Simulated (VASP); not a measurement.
# Electron bands of ZrSi₂

ZrSi₂, orthorhombic, space group Cmcm (No. 63); a = 3.706 Å, b = 14.735 Å and c = 3.672 Å. The plot shows bands computed with r²SCAN in VASP (8 × 8 × 8 k-points). Zero is the Fermi level.

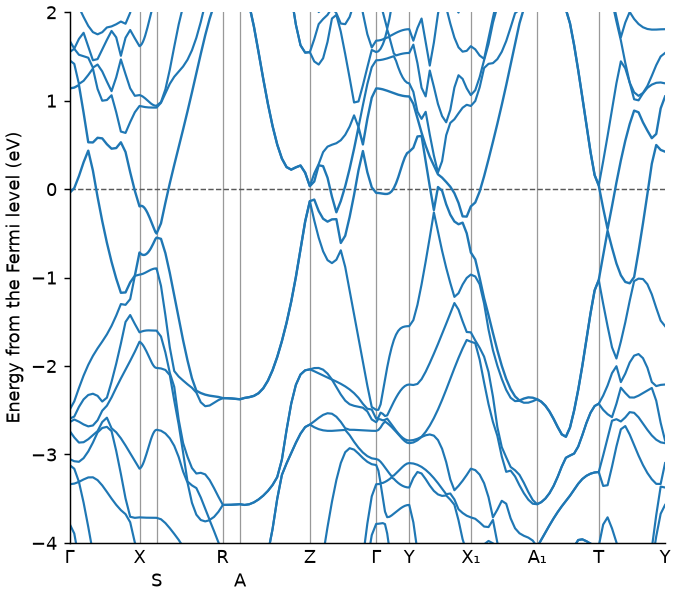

There is no gap: two bands pass through the Fermi level on the path. The lowest of them runs from −2.80 eV between A₁ and T (about 47 % of the way from A₁) to 0.60 eV between Y and X₁ (about 20 % of the way from Y). Another, higher up, runs from −0.50 eV at S to 2.31 eV at R.

Run time: 11 min on 4 MPI ranks of AMD EPYC 7R43 (Zen 3), shared host (VASP, SCF and bands, r2SCAN, ZrSi2, 6 atoms, k-mesh 8×8×8, cutoff 400 eV).
